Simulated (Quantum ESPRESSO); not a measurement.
# GaSb (F-43m): zone-centre phonons, part 2 of 2

Which modes does GaSb (F-43m) have at the zone centre?

Quantum ESPRESSO 7.5; DFT LDA, scalar-relativistic, plane waves, GBRV ultrasoft pseudopotentials.

So far. Step 2 (A probe with smearing): A gap of 0.46 eV opens on this mesh, so the crystal is taken as an insulator; the start stands at -1.9 GPa. Step 4 (Ground state): The cell stands at -0.072 GPa, close enough for phonons. The relaxed cell has a = 6.047 Å (conventional setting).

The database entry behind the starting cell differs from later determinations by our own check (about 0.4 % long), so it need not match the best structure at ambient conditions.

### 5. Linear response at Γ

At q = 0 one unit cell holds all displacements; symmetry groups them into irreducible representations that are solved one by one. The response to a field gives ε∞ and the Born charges, which polar modes need.

The input, ph.in:

```
phonons
&inputph
   prefix = 'x'
   outdir = './tmp'
   fildyn = 'g.dyn'
   tr2_ph = 1.0d-18
   epsil = .true.
/
0.000000000000 0.000000000000 0.000000000000
```

The run is started by

```bash
$ OMP_NUM_THREADS=1 mpirun -n 4 ph.x -nk 4 -in ph.in > ph.out
```

The log of the run:

```text
[banners, grids, parts of the stress and lines that vanish by symmetry left out]
[banner, memory and clock lines left out]
Program PHONON v.7.5

     ./tmp/x.save/

     IMPORTANT: XC functional enforced from input :
     Exchange-correlation= PZ
                           (   1   1   0   0   0   0   0)
     Any further DFT definition will be discarded
     Please, verify this is what you really want

     G-vector sticks info

     Check: negative core charge=   -0.000001
     Reading collected, re-writing distributed wavefunctions in ./tmp/

     Number and degeneracy of irreps per q-point
       N         xq(1)         xq(2)         xq(3)   N irreps
       1   0.000000000   0.000000000   0.000000000       2
        3   3

     Calculation of q =    0.0000000   0.0000000   0.0000000

     phonons

     bravais-lattice index     =            2
     lattice parameter (alat)  =      11.4277  a.u.
     unit-cell volume          =     373.0948 (a.u.)^3
     number of atoms/cell      =            2
     number of atomic types    =            2
     kinetic-energy cut-off    =      50.0000  Ry
     charge density cut-off    =     400.0000  Ry
     convergence threshold     =      1.0E-18
     beta                      =       0.7000
     number of iterations used =            4
     Exchange-correlation= PZ
                           (   1   1   0   0   0   0   0)

     celldm(1)=   11.42772  celldm(2)=    0.00000  celldm(3)=    0.00000
     celldm(4)=    0.00000  celldm(5)=    0.00000  celldm(6)=    0.00000

     crystal axes: (cart. coord. in units of alat)
               a(1) = ( -0.5000  0.0000  0.5000 )
               a(2) = (  0.0000  0.5000  0.5000 )
               a(3) = ( -0.5000  0.5000  0.0000 )

     reciprocal axes: (cart. coord. in units 2 pi/alat)
               b(1) = ( -1.0000 -1.0000  1.0000 )
               b(2) = (  1.0000  1.0000  1.0000 )
               b(3) = ( -1.0000  1.0000 -1.0000 )

     Atoms inside the unit cell:

     Cartesian axes

     site n.  atom      mass           positions (alat units)
        1  Ga     69.7230   tau(    1) = (    0.00000    0.00000    0.00000  )
        2  Sb    121.7600   tau(    2) = (   -0.25000    0.25000    0.25000  )

     Computing dynamical matrix for
                    q = (   0.0000000   0.0000000   0.0000000 )

     25 Sym.Ops. (with q -> -q+G )

     G cutoff = 1323.1823  (  50557 G-vectors)     FFT grid: ( 54, 54, 54)
     G cutoff =  661.5911  (  17933 G-vectors)  smooth grid: ( 40, 40, 40)
     number of k points=    60
                       cart. coord. in units 2pi/alat
        k(    1) = (  -0.0625000   0.0625000   0.0625000), wk =   0.0078125
        k(    2) = (  -0.1875000   0.1875000  -0.0625000), wk =   0.0234375
        k(    3) = (  -0.3125000   0.3125000  -0.1875000), wk =   0.0234375
        [... further k-points left out ...]

     PseudoPot. # 1 for Ga read from file:
     ./pseudo/Ga.upf
     Pseudo is Ultrasoft + core correction, Zval = 19.0
     Using radial grid of  871 points,  6 beta functions with:
                l(1) =   0
                l(2) =   0
                l(3) =   1
                l(4) =   1
                l(5) =   2
                l(6) =   2
     Q(r) pseudized with  8 coefficients,  rinner =    1.250   1.250   1.250
                                                       1.250   1.250

     PseudoPot. # 2 for Sb read from file:
     ./pseudo/Sb.upf
     Pseudo is Ultrasoft + core correction, Zval = 15.0
     Using radial grid of  891 points,  6 beta functions with:
                l(1) =   0
                l(2) =   0
                l(3) =   1
                l(4) =   1
                l(5) =   2
                l(6) =   2
     Q(r) pseudized with  8 coefficients,  rinner =    1.350   1.350   1.350
                                                       1.350   1.350

     Mode symmetry, T_d (-43m)  point group:

     Electric field:
     Dielectric constant
     Born effective charges as d Force / d E

     Atomic displacements:
     There are    2 irreducible representations

     Representation     1      3 modes -  To be done

     Representation     2      3 modes -  To be done

     Alpha used in Ewald sum =   2.8000

     Electric Fields Calculation

      iter #   1   av.it.:   9.0
      thresh= 1.000E-02 alpha_mix =  0.700 |ddv_scf|^2 =  6.021E-08

      iter #   2   av.it.:  21.6
      thresh= 2.454E-05 alpha_mix =  0.700 |ddv_scf|^2 =  3.829E-09

      iter #   3   av.it.:  21.1
      thresh= 6.188E-06 alpha_mix =  0.700 |ddv_scf|^2 =  7.728E-11

      iter #   4   av.it.:  21.7
      thresh= 8.791E-07 alpha_mix =  0.700 |ddv_scf|^2 =  1.498E-12

      iter #   5   av.it.:  20.8
      thresh= 1.224E-07 alpha_mix =  0.700 |ddv_scf|^2 =  3.269E-14

      iter #   6   av.it.:  21.4
      thresh= 1.808E-08 alpha_mix =  0.700 |ddv_scf|^2 =  9.386E-17

      iter #   7   av.it.:  22.3
      thresh= 9.688E-10 alpha_mix =  0.700 |ddv_scf|^2 =  5.312E-18

      iter #   8   av.it.:  22.2
      thresh= 2.305E-10 alpha_mix =  0.700 |ddv_scf|^2 =  4.327E-20

     End of electric fields calculation

          Dielectric constant in cartesian axis

          (      19.051085823      -0.000000000      -0.000000000 )
          (      -0.000000000      19.051085823       0.000000000 )
          (      -0.000000000       0.000000000      19.051085823 )

          Effective charges (d Force / dE) in cartesian axis without acoustic sum rule applied (asr)

           atom    1  Ga    Mean Z*:        1.66796
      Ex  (        1.66796        0.00000       -0.00000 )
      Ey  (        0.00000        1.66796        0.00000 )
      Ez  (       -0.00000        0.00000        1.66796 )
           atom    2  Sb    Mean Z*:       -1.68069
      Ex  (       -1.68069        0.00000        0.00000 )
      Ey  (        0.00000       -1.68069        0.00000 )
      Ez  (        0.00000        0.00000       -1.68069 )

          Effective charges Sum: Mean:       -0.01272
             -0.01272        0.00000       -0.00000
              0.00000       -0.01272        0.00000
              0.00000        0.00000       -0.01272

          Effective charges (d Force / dE) in cartesian axis with asr applied:
           atom    1  Ga    Mean Z*:        1.67432
      E*x (        1.67432        0.00000       -0.00000 )
      E*y (        0.00000        1.67432        0.00000 )
      E*z (       -0.00000       -0.00000        1.67432 )
           atom    2  Sb    Mean Z*:       -1.67432
      E*x (       -1.67432       -0.00000        0.00000 )
      E*y (       -0.00000       -1.67432        0.00000 )
      E*z (        0.00000        0.00000       -1.67432 )

     Representation #   1 modes #   1   2   3

     Self-consistent Calculation

      iter #   1   av.it.:  10.7
      thresh= 1.000E-02 alpha_mix =  0.700 |ddv_scf|^2 =  1.271E-06

      iter #   2   av.it.:  21.7
      thresh= 1.127E-04 alpha_mix =  0.700 |ddv_scf|^2 =  1.609E-07

      iter #   3   av.it.:  21.4
      thresh= 4.011E-05 alpha_mix =  0.700 |ddv_scf|^2 =  1.827E-10

      iter #   4   av.it.:  22.2
      thresh= 1.352E-06 alpha_mix =  0.700 |ddv_scf|^2 =  2.305E-12

      iter #   5   av.it.:  22.6
      thresh= 1.518E-07 alpha_mix =  0.700 |ddv_scf|^2 =  9.325E-14

      iter #   6   av.it.:  22.6
      thresh= 3.054E-08 alpha_mix =  0.700 |ddv_scf|^2 =  1.280E-15

[...]
End of self-consistent calculation

     Convergence has been achieved

     Representation #   2 modes #   4   5   6

     Self-consistent Calculation

[...]
iter #   3   av.it.:  22.1
      thresh= 3.814E-05 alpha_mix =  0.700 |ddv_scf|^2 =  1.803E-09

      iter #   4   av.it.:  22.9
      thresh= 4.247E-06 alpha_mix =  0.700 |ddv_scf|^2 =  6.205E-12

      iter #   5   av.it.:  22.9
      thresh= 2.491E-07 alpha_mix =  0.700 |ddv_scf|^2 =  1.163E-13

      iter #   6   av.it.:  22.6
      thresh= 3.410E-08 alpha_mix =  0.700 |ddv_scf|^2 =  1.084E-15

      iter #   7   av.it.:  22.5
      thresh= 3.292E-09 alpha_mix =  0.700 |ddv_scf|^2 =  1.144E-16

      iter #   8   av.it.:  21.9
      thresh= 1.070E-09 alpha_mix =  0.700 |ddv_scf|^2 =  3.079E-18

      iter #   9   av.it.:  23.1
      thresh= 1.755E-10 alpha_mix =  0.700 |ddv_scf|^2 =  2.632E-20

     End of self-consistent calculation

     Convergence has been achieved

     Number of q in the star =    1
     List of q in the star:
          1   0.000000000   0.000000000   0.000000000

          Dielectric constant in cartesian axis

          (      19.051085823      -0.000000000      -0.000000000 )
          (      -0.000000000      19.051085823       0.000000000 )
          (      -0.000000000       0.000000000      19.051085823 )

          Effective charges (d Force / dE) in cartesian axis without acoustic sum rule applied (asr)

           atom    1  Ga    Mean Z*:        1.66796
      Ex  (        1.66796        0.00000       -0.00000 )
      Ey  (        0.00000        1.66796        0.00000 )
      Ez  (       -0.00000        0.00000        1.66796 )
           atom    2  Sb    Mean Z*:       -1.68069
      Ex  (       -1.68069        0.00000        0.00000 )
      Ey  (        0.00000       -1.68069        0.00000 )
      Ez  (        0.00000        0.00000       -1.68069 )

          Effective charges Sum: Mean:       -0.01272
             -0.01272        0.00000       -0.00000
              0.00000       -0.01272        0.00000
              0.00000        0.00000       -0.01272

          Effective charges (d Force / dE) in cartesian axis with asr applied:
           atom    1  Ga    Mean Z*:        1.67432
      E*x (        1.67432        0.00000       -0.00000 )
      E*y (        0.00000        1.67432        0.00000 )
      E*z (       -0.00000       -0.00000        1.67432 )
           atom    2  Sb    Mean Z*:       -1.67432
      E*x (       -1.67432       -0.00000        0.00000 )
      E*y (       -0.00000       -1.67432        0.00000 )
      E*z (        0.00000        0.00000       -1.67432 )

     Diagonalizing the dynamical matrix

     q = (    0.000000000   0.000000000   0.000000000 )

 **************************************************************************
     freq (    1) =      -0.223506 [THz] =      -7.455354 [cm-1]
     freq (    2) =      -0.223506 [THz] =      -7.455354 [cm-1]
     freq (    3) =      -0.223506 [THz] =      -7.455354 [cm-1]
     freq (    4) =       6.792438 [THz] =     226.571359 [cm-1]
     freq (    5) =       6.792438 [THz] =     226.571359 [cm-1]
     freq (    6) =       6.792438 [THz] =     226.571359 [cm-1]
 **************************************************************************

     Mode symmetry, T_d (-43m)  point group:

     freq (   1-   3) =         -7.5  [cm-1]   --> T_2  G_15 P_4   I+R
     freq (   4-   6) =        226.6  [cm-1]   --> T_2  G_15 P_4   I+R
```

Run time: 8.4 min. Hardware: 4 MPI ranks of Arm Neoverse V2, shared host; 34 min of CPU time.

Numbers from this step:

* miss of the charge sum rule: 0.01273 e
* largest acoustic frequency at the zone centre before the sum rule: -7.46 cm⁻¹
* highest optical zone-centre mode (no LO-TO term): 226.6 cm⁻¹
* lowest optical zone-centre mode: 226.6 cm⁻¹
* mean high-frequency dielectric constant: 19.05
* largest Born charge in size (third of the trace): 1.681 e

Born charge (rows field, columns displacement), before the sum rule (e), principal values of the symmetric part by kind of site:

```csv
atom,atoms with these values,low,middle,high,mean
Ga1,1,1.67,1.67,1.67,1.67
Sb2,1,-1.68,-1.68,-1.68,-1.68
```

In full for Sb2:

```
-1.68  0.00  0.00
 0.00 -1.68  0.00
 0.00  0.00 -1.68
```

High-frequency dielectric tensor:

```
19.05  0.00  0.00
 0.00 19.05  0.00
 0.00  0.00 19.05
```

The acoustic modes at Γ come out as far as 7.5 cm⁻¹ from zero, where they should vanish, a small numerical error; the Born charges miss their sum rule by 0.013 e, which is good.

### 6. Zone-centre analysis

A rigid shift of the crystal must cost nothing, but grids and finite bases break this; the acoustic sum rule is imposed before the matrix is diagonalised again. With Born charges the intensities follow, and the static dielectric tensor.

The input, dynmat.in:

```
&input
   fildyn = 'g.dyn'
   asr = 'simple'
   fileig = 'dynmat.eig'
   lperm = .true.
/
```

The run is started by

```bash
$ dynmat.x -in dynmat.in > dynmat.out
```

The log of the run:

```text
[banner, memory and clock lines left out]
Program DYNMAT v.7.5

     Reading Dynamical Matrix from file g.dyn
     ...Force constants read
     ...epsilon and Z* read
     A direction for q was not specified:TO-LO splitting will be absent

     Polarizability (A^3 units)
     multiply by 0.142510 for Clausius-Mossotti correction
        79.417463   -0.000000   -0.000000
        -0.000000   79.417463    0.000000
        -0.000000    0.000000   79.417463

     IR activities are in (D/A)^2/amu units

# mode   [cm-1]    [THz]      IR
    1     -0.00   -0.0000    0.0000
    2     -0.00   -0.0000    0.0000
    3      0.00    0.0000    0.0000
    4    226.70    6.7964    1.4588
    5    226.70    6.7964    1.4588
    6    226.70    6.7964    1.4588

Electronic dielectric permittivity tensor (relative, adimensional)
        19.051086   -0.000000   -0.000000
        -0.000000   19.051086    0.000000
        -0.000000    0.000000   19.051086

 ... with zone-center polar mode contributions
        20.146084    0.000000    0.000000
         0.000000   20.146084    0.000000
         0.000000    0.000000   20.146084
```

It took 0.47 s on 1 thread.

This step gave:

```
highest optical zone-centre mode (no LO-TO term) : 226.7 cm⁻¹
lowest optical zone-centre mode                  : 226.7 cm⁻¹
mean static dielectric constant                  : 20.15
```

Unit eigenvectors of the mass-weighted matrix after the sum rule; no LO-TO term. The modes at Γ (shares of kinetic energy by element, %):

```csv
mode,frequency (cm⁻¹),symmetry,Ga %,Sb %
1,0.0,acoustic,36,64
2,0.0,acoustic,36,64
3,0.0,acoustic,36,64
4,226.7,T2,64,36
5,226.7,T2,64,36
6,226.7,T2,64,36
```

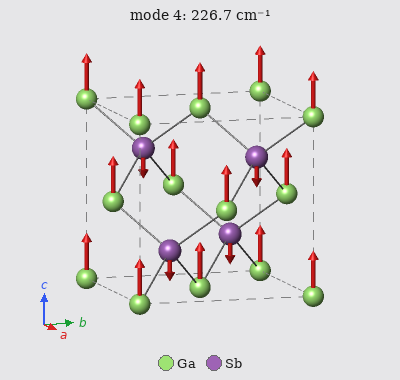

Displacement patterns of mode 4 at Γ; arrows are exaggerated. Bonds to atoms that aren't drawn are left out. Some periodic images of atoms are drawn too.

Degenerate modes summed, no LO-TO term. Infrared lines, with heights relative to the strongest:

```csv
position (cm⁻¹),lines merged,label,"IR intensity, relative"
227,3,T2,100
```

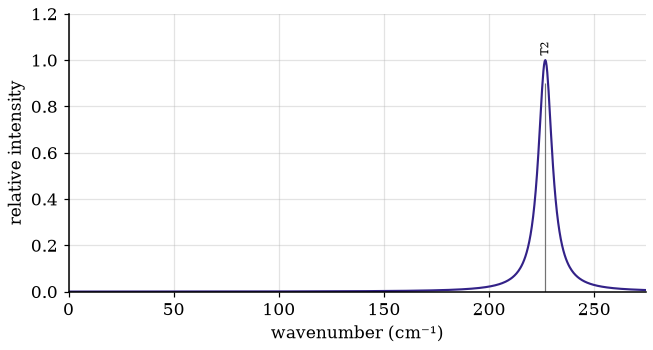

The infrared spectrum, broadened with Lorentzians of width 8 cm⁻¹; bars mark the lines.

Static dielectric tensor (ions relaxed, fixed cell):

```
20.15  0.00  0.00
 0.00 20.15  0.00
 0.00  0.00 20.15
```

The rule moves no optical mode by more than 0.2 cm⁻¹.

### 7. The LO-TO splitting (1 0 0)

A longitudinal polar mode sets up a macroscopic field that stiffens it; the term hangs on the direction from which q goes to zero.

The input, dynmat.in:

```
&input
   fildyn = 'g.dyn'
   asr = 'simple'
   fileig = 'dynmat.eig'
   q(1) = 1.0
   q(2) = 0.0
   q(3) = 0.0
/
```

The run is started by

```bash
$ dynmat.x -in dynmat.in > dynmat.out
```

The log of the run:

```text
[banner, memory and clock lines left out]
Program DYNMAT v.7.5

     Reading Dynamical Matrix from file g.dyn
     ...Force constants read
     ...epsilon and Z* read

     Polarizability (A^3 units)
     multiply by 0.142510 for Clausius-Mossotti correction
        79.417463   -0.000000   -0.000000
        -0.000000   79.417463    0.000000
        -0.000000    0.000000   79.417463

     IR activities are in (D/A)^2/amu units

# mode   [cm-1]    [THz]      IR
    1     -0.00   -0.0000    0.0000
    2      0.00    0.0000    0.0000
    3      0.00    0.0000    0.0000
    4    226.70    6.7964    1.4588
    5    226.70    6.7964    1.4588
    6    233.13    6.9890    1.4588
```

Run time: 0.47 s. Hardware: 1 thread.

Read from the output:

| Item | Value |
| --- | --- |
| highest mode moved by the LO-TO term | 233.1 cm⁻¹ |

Zone-centre frequencies as printed; negative means imaginary. Modes:

```csv
mode,frequency (cm⁻¹)
1,0
2,0
3,0
4,226.7
5,226.7
6,233.1
```

The field moves one mode, from 227 to 233 cm⁻¹; the others stay.

### 8. Results

* space group after relaxation: F-43m
* volume per atom: 27.6 Å³
* gap on the k-mesh: 0.464 eV
* highest optical zone-centre mode (no LO-TO term): 226.7 cm⁻¹
* highest mode moved by the LO-TO term: 233.1 cm⁻¹
* mean high-frequency dielectric constant: 19.1
* largest Born charge in size (third of the trace): 1.68 e
* mean static dielectric constant: 20.1
* imaginary optical modes at the zone centre (no q mesh in this session): none

**Reading.** At the LDA level the optical modes of GaSb (F-43m) at the zone centre (no LO-TO term) lie at 227 cm⁻¹. Along the directions run, the highest mode that the macroscopic field moves lies at 233 cm⁻¹. Lattice motion raises the mean dielectric constant from 19.05 to 20.15. The Lyddane-Sachs-Teller relation holds: (ωLO/ωTO)² is 1.06 and ε₀/ε∞ is 1.06. These are harmonic frequencies at zero temperature: anharmonic shifts and linewidths and thermal expansion are left out. Spin-orbit coupling is left out, which can matter for the heavy elements here.

[Host names and launcher messages were left out of these logs when they were recorded.]

[Logs are printed without paths, hosts, clocks, repeated set-up lines and the standing remarks that a program may print on its own settings, such as how far it seeks lower states.]

[Hosts, paths, dates, database ids (printed as entryN), source tags and the programs' standing remarks are cut or masked in the printed files.]
